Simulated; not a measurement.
# Atoms in NaPt₃O₄

NaPt₃O₄, cubic, space group Pm3̄n (No. 223), a = 5.627 Å. Cell and atoms were relaxed with LDA.

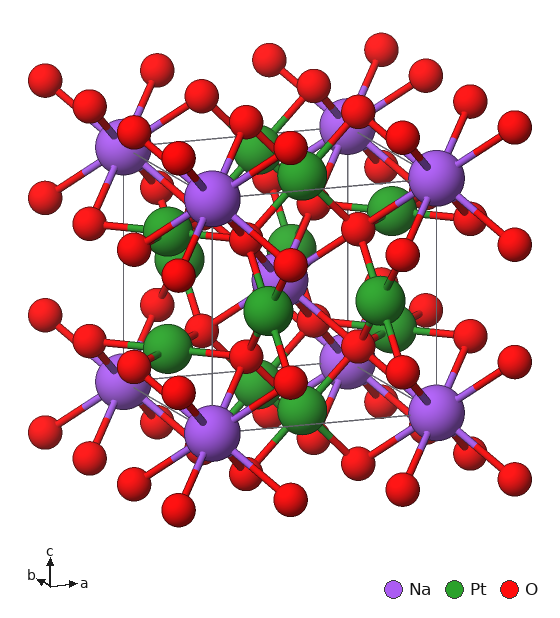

The frame is the conventional cell. Atoms beyond the cell are drawn where they complete the neighbours of those inside.

**By how many O atoms is Na surrounded, and in which shape?** Eight O, at the corners of a regular cube, 2.44 Å away.

**By how many O atoms is Pt surrounded, and in which shape?** Four O, in a flat square, 1.99 Å away.

**And seen from O: to which atoms is it bound?** To two Na and three Pt.

The structure is taken as given: this run doesn't tell whether it is the form that the compound takes at room conditions.

The run (cell relaxation, LDA, NaPt3O4, 16 atoms, k-mesh 7×7×7, cutoff 420 eV) took 10 s on 4 threads of AMD EPYC 9R45 (Zen 5), shared host.
